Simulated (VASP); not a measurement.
# Sr₂CuO₃: crystal structure

Sr₂CuO₃, orthorhombic, space group Immm (No. 71), with a = 3.508 Å, b = 3.922 Å and c = 12.554 Å. Cell and atoms were relaxed with AM05 in VASP.

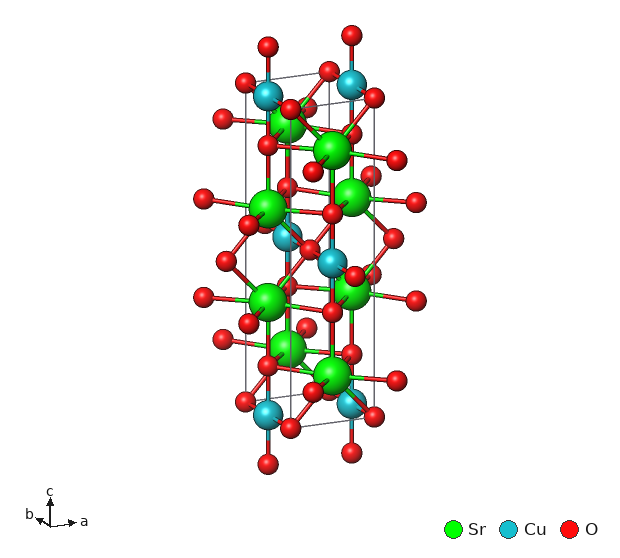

Thin lines mark the conventional cell. Atoms beyond the cell are drawn where they complete the neighbours of those inside.

**How many O atoms surround each Sr, and how far away?** Seven O, three at 2.50–2.54 Å and four at 2.63 Å.

**How many O atoms surround each Cu, and how are they arranged?** Four O, in a flat square, 1.94–1.96 Å away.

Measured cost: 3.3 min on 8 MPI ranks of Intel Xeon 6975P-C (Granite Rapids), shared host (VASP, cell relaxation, AM05, spin-polarised, Sr2CuO3, 6 atoms, k-mesh 8×8×8, cutoff 520 eV).
